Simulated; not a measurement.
## The substitutional impurity Y_Hf in HfO2 (P2_1/c) at charge −1

Aim: the structure, spin and electronic states of Y_Hf in HfO2 (P2_1/c) with charge −1. The model is a cell of 96 host atoms with 1 Hf taken out and 1 Y put in.

Program: an electronic-structure code. Level of theory: plane-wave PAW DFT, r2SCAN; relaxation and single points of a defect supercell at fixed charge in a uniform background. Results are calculated unless marked as measured.

### 1. The starting structure

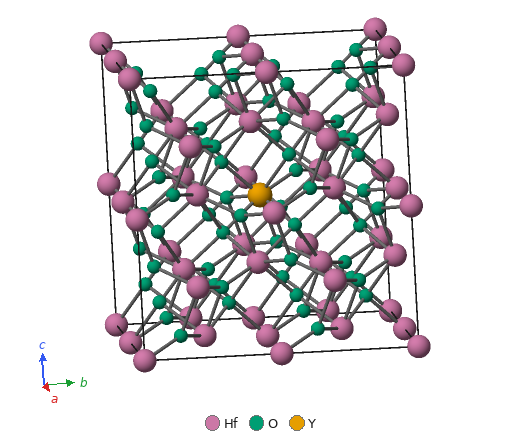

Start, viewed slightly off an axis; hafnium pink, oxygen teal, yttrium orange. Bonds to atoms that aren't drawn are left out. Some periodic images of atoms are drawn too.

The cell holds 96 atoms: 31 Hf, 64 O and 1 Y. Cell: a = 10.229 Å, b = 10.363 Å, c = 10.593 Å, α = 90.0°, β = 99.5°, γ = 90.0°. It derives from HfO2 (space group P2_1/c). Nearest the centre at fractional (0.638, 0.521, 0.604): Y88 at 0.00 Å, O93 at 2.04 Å, O22 at 2.05 Å, O68 at 2.14 Å, O84 at 2.14 Å, O91 at 2.16 Å, O53 at 2.24 Å, O90 at 2.25 Å. The cell carries charge −1.

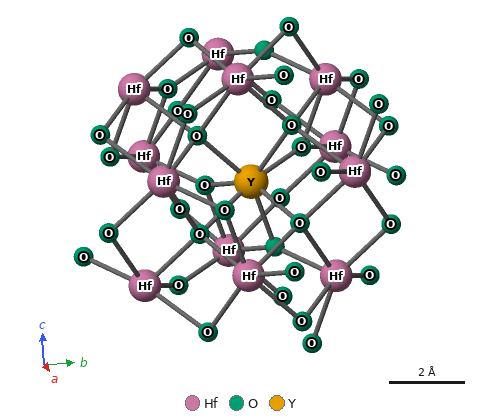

The atoms within 5 Å of the centre.

Screening for the image-charge correction: ε∞ = principal values (4.68, 5.06, 5.10), ε0 = principal values (15.30, 19.46, 21.76), computed on the host (DFPT, PBEsol, on the r2SCAN cell), and a cell off the functional's own equilibrium shifts the ionic part.

The cell's shortest repeat is 10.2 Å.

### 2. Geometry, r2SCAN

Each atom starts 0.05 Å or so off its site in a random direction. Forces are taken at one point at (¼, ¼, ¼). The cell holds 1 electron more than the neutral one, with a uniform background that keeps it neutral on the whole.

The input, qm1.relax/input.yaml:

```yaml
crystal:
  lattice:
    - [10.22945049, 0.0, 0.00878192]
    - [0.0, 10.36262867, 0.0]
    - [-1.7504376, 0.0, 10.44767514]
  atoms:
    - { symbol: Hf, position: [0.13808867, 0.22908642, 0.35413071] }
    - { symbol: Hf, position: [0.36191133, 0.47908642, 0.39586929] }
    - { symbol: Hf, position: [0.36191133, 0.27091358, 0.14586929] }
    - { symbol: Hf, position: [0.13808867, 0.02091358, 0.10413071] }
    - { symbol: O, position: [0.22399849, 0.37118579, 0.48921096] }
    - { symbol: O, position: [0.27600151, 0.12118579, 0.26078904] }
    - { symbol: O, position: [0.27600151, 0.12881421, 0.01078904] }
    - { symbol: O, position: [0.22399849, 0.37881421, 0.23921096] }
    - { symbol: O, position: [0.03497133, 0.16673768, 0.17213161] }
    - { symbol: O, position: [0.46502867, 0.41673768, 0.07786839] }
    - { symbol: O, position: [0.46502867, 0.33326232, 0.32786839] }
    - { symbol: O, position: [0.03497133, 0.08326232, 0.42213161] }
    - { symbol: Hf, position: [0.13808867, 0.22908642, 0.85413071] }
    - { symbol: Hf, position: [0.36191133, 0.47908642, 0.89586929] }
    - { symbol: Hf, position: [0.36191133, 0.27091358, 0.64586929] }
    - { symbol: Hf, position: [0.13808867, 0.02091358, 0.60413071] }
    - { symbol: O, position: [0.22399849, 0.37118579, 0.98921096] }
    - { symbol: O, position: [0.27600151, 0.12118579, 0.76078904] }
    - { symbol: O, position: [0.27600151, 0.12881421, 0.51078904] }
    - { symbol: O, position: [0.22399849, 0.37881421, 0.73921096] }
    - { symbol: O, position: [0.03497133, 0.16673768, 0.67213161] }
    - { symbol: O, position: [0.46502867, 0.41673768, 0.57786839] }
    - { symbol: O, position: [0.46502867, 0.33326232, 0.82786839] }
    - { symbol: O, position: [0.03497133, 0.08326232, 0.92213161] }
    - { symbol: Hf, position: [0.13808867, 0.72908642, 0.35413071] }
    - { symbol: Hf, position: [0.36191133, 0.97908642, 0.39586929] }
    - { symbol: Hf, position: [0.36191133, 0.77091358, 0.14586929] }
    - { symbol: Hf, position: [0.13808867, 0.52091358, 0.10413071] }
    - { symbol: O, position: [0.22399849, 0.87118579, 0.48921096] }
    - { symbol: O, position: [0.27600151, 0.62118579, 0.26078904] }
    - { symbol: O, position: [0.27600151, 0.62881421, 0.01078904] }
    - { symbol: O, position: [0.22399849, 0.87881421, 0.23921096] }
    - { symbol: O, position: [0.03497133, 0.66673768, 0.17213161] }
    - { symbol: O, position: [0.46502867, 0.91673768, 0.07786839] }
    - { symbol: O, position: [0.46502867, 0.83326232, 0.32786839] }
    - { symbol: O, position: [0.03497133, 0.58326232, 0.42213161] }
    - { symbol: Hf, position: [0.13808867, 0.72908642, 0.85413071] }
    - { symbol: Hf, position: [0.36191133, 0.97908642, 0.89586929] }
    - { symbol: Hf, position: [0.36191133, 0.77091358, 0.64586929] }
    - { symbol: Hf, position: [0.13808867, 0.52091358, 0.60413071] }
    - { symbol: O, position: [0.22399849, 0.87118579, 0.98921096] }
    - { symbol: O, position: [0.27600151, 0.62118579, 0.76078904] }
    - { symbol: O, position: [0.27600151, 0.62881421, 0.51078904] }
    - { symbol: O, position: [0.22399849, 0.87881421, 0.73921096] }
    - { symbol: O, position: [0.03497133, 0.66673768, 0.67213161] }
    - { symbol: O, position: [0.46502867, 0.91673768, 0.57786839] }
[... 2 lines left out ...]
    - { symbol: Hf, position: [0.63808867, 0.22908642, 0.35413071] }
    - { symbol: Hf, position: [0.86191133, 0.47908642, 0.39586929] }
    - { symbol: Hf, position: [0.86191133, 0.27091358, 0.14586929] }
    - { symbol: Hf, position: [0.63808867, 0.02091358, 0.10413071] }
[... 8 lines left out ...]
    - { symbol: Hf, position: [0.63808867, 0.22908642, 0.85413071] }
    - { symbol: Hf, position: [0.86191133, 0.47908642, 0.89586929] }
    - { symbol: Hf, position: [0.86191133, 0.27091358, 0.64586929] }
    - { symbol: Hf, position: [0.63808867, 0.02091358, 0.60413071] }
[... 8 lines left out ...]
    - { symbol: Hf, position: [0.63808867, 0.72908642, 0.35413071] }
    - { symbol: Hf, position: [0.86191133, 0.97908642, 0.39586929] }
    - { symbol: Hf, position: [0.86191133, 0.77091358, 0.14586929] }
    - { symbol: Hf, position: [0.63808867, 0.52091358, 0.10413071] }
[... 8 lines left out ...]
    - { symbol: Hf, position: [0.63808867, 0.72908642, 0.85413071] }
    - { symbol: Hf, position: [0.86191133, 0.97908642, 0.89586929] }
    - { symbol: Hf, position: [0.86191133, 0.77091358, 0.64586929] }
    - { symbol: "Y", position: [0.63808867, 0.52091358, 0.60413071] }
    - { symbol: O, position: [0.72399849, 0.87118579, 0.98921096] }
    - { symbol: O, position: [0.77600151, 0.62118579, 0.76078904] }
    - { symbol: O, position: [0.77600151, 0.62881421, 0.51078904] }
    - { symbol: O, position: [0.72399849, 0.87881421, 0.73921096] }
    - { symbol: O, position: [0.53497133, 0.66673768, 0.67213161] }
    - { symbol: O, position: [0.96502867, 0.91673768, 0.57786839] }
    - { symbol: O, position: [0.96502867, 0.83326232, 0.82786839] }
    - { symbol: O, position: [0.53497133, 0.58326232, 0.92213161] }
  host:
    repeats: [2, 2, 2]
    atoms:
      - { symbol: Hf, position: [0.27617734, 0.45817284, 0.70826142] }
      - { symbol: Hf, position: [0.72382266, 0.95817284, 0.79173858] }
      # ... 10 more atoms of the perfect host
total_charge: -1
basis:
  ecutwfc: 500
  xc_grid: 2
hamiltonian:
  xc: r2scan
  pseudopotentials: { kind: paw, paw: { folder: soft_1 } }
kpoints:
  mp_grid: { grid: [1, 1, 1], shift: [0.25, 0.25, 0.25] }
scf:
  occupations: { method: fixed }
  max_iter: 80
output:
  forces: true
  charged_corrections:
    epsilon: [[5.04, 0.0, 0.14], [0.0, 5.06, 0.0], [0.14, 0.0, 4.74]]
    static_epsilon: [[21.35, 0.0, 1.58], [0.0, 19.46, 0.0], [1.58, 0.0, 15.71]]
    defect_position: [0.638089, 0.520914, 0.604131]
relax:
  f_tol: 0.02
  max_steps: 80
  random_displacement: { amplitude: 0.05, seed: 9810 }
checkpoint:
  write: "../qm1.relax.run"
  compress: false
  write_wavefunctions: true
  write_every: 100000
```

The run is started by

```
dft run input.yaml --threads 32 --pin off --max-ram 56524MiB --backend cuda --events-out ev --progress --plain --runs-dir out --max-vram 78GiB
```

Numbers of over 12 decimals in the logs are rounded to 6 here.

The program printed:

```text
[... repeated set-up lines and file paths are left out, and long positions are rounded to six places ...]
Engine: dft, aarch64-unknown-linux-gnu
Pseudopotentials: kind: paw
Pseudopotential: Hf, paw, valence charge 26, recommended cutoff 500 eV (meta_gga), soft_1/Hf.paw
Pseudopotential: O, paw, valence charge 6, recommended cutoff 500 eV (meta_gga), soft_1/O.paw
Pseudopotential: Y, paw, valence charge 11, recommended cutoff 500 eV (meta_gga), soft_1/Y.paw
Functional definition: r2SCAN
  parameter k0 = 0.174
  parameter k1 = 0.065
  parameter a1 = 4.9479
  exchange = r2scan_x(k0 = k0, k1 = k1, a1 = a1)
  correlation = r2scan_c
[...]
Crystal: 96 atoms, lattice volume = 1107.655 Å³
Basis set: ecut = 500 eV, 28081 PW (Γ), exchange–correlation on 150×160×160 points (8 copies of the dense FFT grid, shifted against one another)
Bands: 722, of which v1, the nominal top of the filled ones, is band 601 counted from 1 (600 counted from 0)
Symmetry: 1 space group operations
k-points: 1
Non-local potential: Hf, projectors of the file, l = 0: 3, l = 1: 2, l = 2: 2, l = 3: 3
Non-local potential: O, projectors of the file, l = 0: 2, l = 1: 2, l = 2: 1
Non-local potential: Y, projectors of the file, l = 0: 3, l = 1: 2, l = 2: 2, l = 3: 1
PAW form: soft (Blöchl's): semilocal exchange-correlation on the pseudo side does not see the compensation charge
PAW frozen core: Hf, regenerated for the run's functional (the file was generated under x = pbe(κ = 0.804, μ = 0.219515), c = pbe(β = 0.066725))
PAW frozen core: O, regenerated for the run's functional (the file was generated under x = pbe(κ = 0.804, μ = 0.219515), c = pbe(β = 0.066725))
PAW frozen core: Y, regenerated for the run's functional (the file was generated under x = pbe(κ = 0.804, μ = 0.219515), c = pbe(β = 0.066725))
PAW one-centre angular grid: Hf, 974 points (default); XC on 224 Gauss nodes
PAW one-centre angular grid: O, 302 points (default); XC on 160 Gauss nodes
PAW one-centre angular grid: Y, 590 points (default); XC on 160 Gauss nodes
Initial density: superposition of atomic densities (chi_scale 0.1, normalization cell, long waves kept (reshape's long-wave potential 0.16 eV rms))
Initial wavefunctions: pseudopotential atomic-orbital guess
[...]
Functional: x = r2scan, c = r2scan; τ floored in thin density (d = 2e-4 eV/Å³)
SCF iter   1: F=—  HF=-528183.902492 eV  |F-HF|=—  |Δ(HF+E_count)|=         —  Δρ=8.59e-2  dr2=6.31e1  dr2_τ=5.43e0  ethr=3.10e-3  ⟨swp⟩=4.0  Hψ=1943  notcnv=0  defer=116
preconditioner: auto → Resta (q_TF=auto, 2.766 Å⁻¹)  ε∞=4.5  [insulator: Δε(μ)=4.023 eV  Ē_g=19.983 eV  n_scr=410 (ndim 8)  ℏωp=37.6 eV  f_vac=0.006  ε∞_Penn≈4.5]
SCF iter   2: F=—  HF=-528178.111391 eV  |F-HF|=—  |Δ(HF+E_count)|=    5.79e0  Δρ=4.37e-2  dr2=1.82e1  dr2_τ=1.24e0  ethr=3.10e-3  ⟨swp⟩=2.0  Hψ=1408  notcnv=0  defer=116
[...]
SCF iter  10: F=-528176.839248 eV  HF=-528176.839255 eV  |F-HF|=6.80e-6  |Δ(HF+E_count)|=   1.35e-5  Δρ=3.07e-5  dr2=9.51e-6  dr2_τ=1.17e-6  ethr=8.32e-10  ⟨swp⟩=5.0  Hψ=2938  notcnv=0
SCF 1 converged in 10 iterations: F = -528176.839248 eV  dr2 = 9.51e-6
  greatest PAW one-centre occupation: 0.999 electrons in one spin orbital (limit 2), on the Hf atom at site 3 (counted from 0), in its partial waves of l = 3
relax step   1: F+E_penalty+E_count = -528176.83924825 eV  Δ(F+E_penalty+E_count) = +0.000e0 eV  max|allowed force component| = 3.549e0 eV/Å  Δτ_max = 0.0000 Å  (10 SCF iters, dr2 threshold 1.00e-5 eV, accepted)
[... the SCF cycles and remarks between the steps are left out from here to the last step ...]
relax step   2: F+E_penalty+E_count = -528179.05551758 eV  Δ(F+E_penalty+E_count) = -2.216e0 eV  max|allowed force component| = 9.843e-1 eV/Å  Δτ_max = 0.1977 Å  (7 SCF iters, dr2 threshold 1.00e-4 eV, accepted)
relax step   3: F+E_penalty+E_count = -528179.63685695 eV  Δ(F+E_penalty+E_count) = -5.813e-1 eV  max|allowed force component| = 2.113e-1 eV/Å  Δτ_max = 0.1126 Å  (6 SCF iters, dr2 threshold 6.06e-5 eV, accepted)
relax step   4: F+E_penalty+E_count = -528179.65618386 eV  Δ(F+E_penalty+E_count) = -1.933e-2 eV  max|allowed force component| = 1.020e-1 eV/Å  Δτ_max = 0.0312 Å  (7 SCF iters, dr2 threshold 2.79e-6 eV, accepted)
relax step   5: F+E_penalty+E_count = -528179.65793499 eV  Δ(F+E_penalty+E_count) = -1.751e-3 eV  max|allowed force component| = 1.135e-2 eV/Å  Δτ_max = 0.0111 Å  (6 SCF iters, dr2 threshold 6.50e-7 eV, accepted)
[...]
SCF 6 converged in 2 iterations: F = -528179.657935 eV  dr2 = 9.68e-8
relax step   6: F+E_penalty+E_count = -528179.65793505 eV  Δ(F+E_penalty+E_count) = -5.960e-8 eV  max|allowed force component| = 1.132e-2 eV/Å  Δτ_max = 0.0000 Å  (2 SCF iters, accepted)
[...]
SCF 7 converged in 2 iterations: F = -528179.657935 eV  dr2 = 4.67e-8
[...]
SCF converged after 2 iterations
[...]
- { symbol: Hf, position: [0.361592, 0.771229, 0.647107] }
    - { symbol: Hf, position: [0.138163, 0.520004, 0.603596] }
    - { symbol: O, position: [0.223360, 0.870921, 0.990192] }
    - { symbol: O, position: [0.275713, 0.620457, 0.760773] }
    - { symbol: O, position: [0.275017, 0.629569, 0.510153] }
    - { symbol: O, position: [0.222385, 0.878888, 0.739997] }
    - { symbol: O, position: [0.035457, 0.667049, 0.671770] }
    - { symbol: O, position: [0.461662, 0.920702, 0.579623] }
    - { symbol: O, position: [0.462457, 0.833276, 0.832513] }
    - { symbol: O, position: [0.036141, 0.582805, 0.922439] }
    - { symbol: Hf, position: [0.638404, 0.227895, 0.354233] }
    - { symbol: Hf, position: [0.861173, 0.479459, 0.396046] }
    - { symbol: Hf, position: [0.860907, 0.271429, 0.146153] }
    - { symbol: Hf, position: [0.637672, 0.020818, 0.103937] }
    - { symbol: O, position: [0.730215, 0.363823, 0.486575] }
    - { symbol: O, position: [0.775653, 0.120687, 0.260937] }
    - { symbol: O, position: [0.775936, 0.129065, 0.010817] }
    - { symbol: O, position: [0.722876, 0.378919, 0.238827] }
    - { symbol: O, position: [0.535335, 0.167929, 0.170626] }
    - { symbol: O, position: [0.965195, 0.416651, 0.078391] }
    - { symbol: O, position: [0.963770, 0.332553, 0.327243] }
    - { symbol: O, position: [0.534676, 0.082509, 0.421666] }
    - { symbol: Hf, position: [0.639115, 0.229044, 0.854475] }
    - { symbol: Hf, position: [0.862237, 0.478623, 0.896233] }
    - { symbol: Hf, position: [0.863220, 0.269406, 0.646611] }
    - { symbol: Hf, position: [0.637640, 0.020221, 0.604940] }
    - { symbol: O, position: [0.723556, 0.371247, 0.991301] }
    - { symbol: O, position: [0.776660, 0.118680, 0.761159] }
    - { symbol: O, position: [0.776137, 0.125412, 0.511968] }
    - { symbol: O, position: [0.731666, 0.370702, 0.747304] }
    - { symbol: O, position: [0.535803, 0.168363, 0.671769] }
    - { symbol: O, position: [0.964243, 0.418288, 0.579659] }
    - { symbol: O, position: [0.969761, 0.334236, 0.828688] }
    - { symbol: O, position: [0.535055, 0.081801, 0.921763] }
    - { symbol: Hf, position: [0.637405, 0.727643, 0.353849] }
    - { symbol: Hf, position: [0.860216, 0.977819, 0.396731] }
    - { symbol: Hf, position: [0.860665, 0.770429, 0.145887] }
    - { symbol: Hf, position: [0.638003, 0.521171, 0.103986] }
    - { symbol: O, position: [0.721060, 0.871398, 0.489938] }
    - { symbol: O, position: [0.774988, 0.620256, 0.258572] }
    - { symbol: O, position: [0.775678, 0.628553, 0.011553] }
    - { symbol: O, position: [0.723439, 0.879059, 0.239485] }
    - { symbol: O, position: [0.535805, 0.670722, 0.167569] }
    - { symbol: O, position: [0.964573, 0.916666, 0.078590] }
    - { symbol: O, position: [0.963806, 0.832162, 0.328248] }
    - { symbol: O, position: [0.529554, 0.583716, 0.411313] }
    - { symbol: Hf, position: [0.636946, 0.729498, 0.853598] }
    - { symbol: Hf, position: [0.862013, 0.978053, 0.895883] }
    - { symbol: Hf, position: [0.860492, 0.768746, 0.645643] }
    - { symbol: Y, position: [0.637910, 0.517118, 0.605410] }
    - { symbol: O, position: [0.723672, 0.871524, 0.989875] }
    - { symbol: O, position: [0.781645, 0.624809, 0.766561] }
    - { symbol: O, position: [0.781704, 0.633303, 0.504359] }
    - { symbol: O, position: [0.723876, 0.878917, 0.740063] }
    - { symbol: O, position: [0.533451, 0.677678, 0.674687] }
    - { symbol: O, position: [0.964034, 0.915736, 0.577928] }
    - { symbol: O, position: [0.966188, 0.834024, 0.828110] }
    - { symbol: O, position: [0.535900, 0.580528, 0.920017] }
```

It took 8.8 s on 1 × NVIDIA GB200 with 32 threads of Arm Neoverse V2, shared host; peak memory 2.6 GiB; 27 s of CPU time.

The steps of the relaxation:

| step | energy less that of the first step (eV) | largest force component (eV/Å) |
| --- | --- | --- |
| 1 | 0.0000 | 3.5493 |
| 2 | -2.2163 | 0.9843 |
| 3 | -2.7976 | 0.2113 |
| 4 | -2.8169 | 0.1020 |
| 5 | -2.8187 | 0.0114 |
| 6 | -2.8187 | 0.0113 |

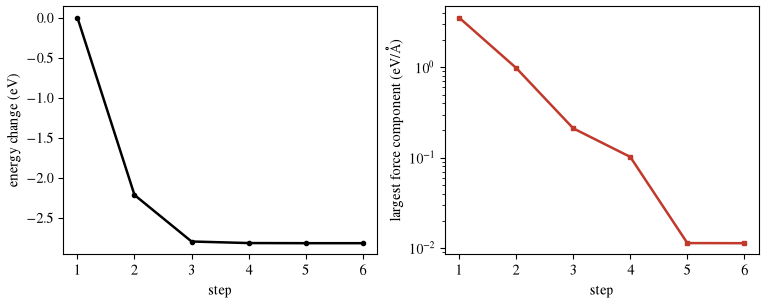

Energy and largest force along the relaxation.

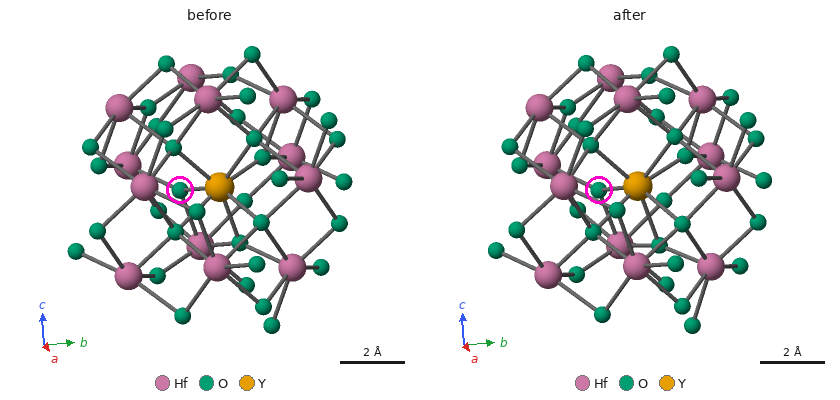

Before and after: the atoms that start within 5 Å of the centre. O22, which moves most, is ringed if it is among them.

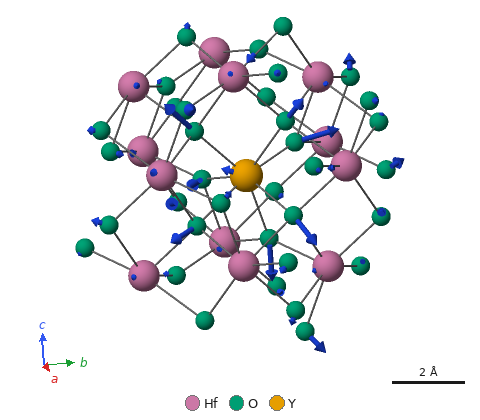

Displacements in the relaxation from the typed sites near the centre, exaggerated, the mean shift taken out; the longest in the cell stands for 0.14 Å.

The atoms that moved most (Å, from the sites as typed, ahead of the random displacement, the mean shift of all atoms taken out):

| atom | dx | dy | dz | length |
| --- | --- | --- | --- | --- |
| O22 | -0.133 | -0.018 | -0.037 | 0.139 |
| O68 | 0.069 | -0.082 | 0.084 | 0.136 |
| O93 | -0.015 | 0.116 | 0.026 | 0.119 |
| O84 | -0.032 | 0.007 | -0.114 | 0.118 |
| O91 | 0.074 | 0.049 | -0.068 | 0.112 |
| O53 | 0.073 | -0.074 | -0.028 | 0.108 |
| O90 | 0.052 | 0.040 | 0.060 | 0.089 |
| O5 | -0.080 | -0.013 | -0.017 | 0.083 |

The largest force component ends at 0.0113 eV/Å, within the tolerance of 0.02 eV/Å. The energy fell by 2.82 eV, counted from the randomly displaced start.

Neighbours of Y88 at the end:

| atom | distance (Å) |
| --- | --- |
| O22 | 2.164 |
| O93 | 2.169 |
| O68 | 2.238 |
| O84 | 2.277 |
| O91 | 2.297 |
| O53 | 2.322 |
| O90 | 2.344 |
| Hf2 | 3.332 |

(Part 1 of 2 ends here.)

[Logs are printed without paths, hosts, clocks, repeated set-up lines and the standing remarks that a program may print on its own settings, such as how far it seeks lower states.]

[Hosts, paths, dates, database ids (printed as entryN), source tags and the programs' standing remarks are cut or masked in the printed files.]

[A defect's name tells the site on which it was built; relaxed atoms can leave that site.]

[For some hosts the program warned that the k-mesh of the response run may be too coarse for force constants and the static dielectric constant; such warnings are not shown here.]
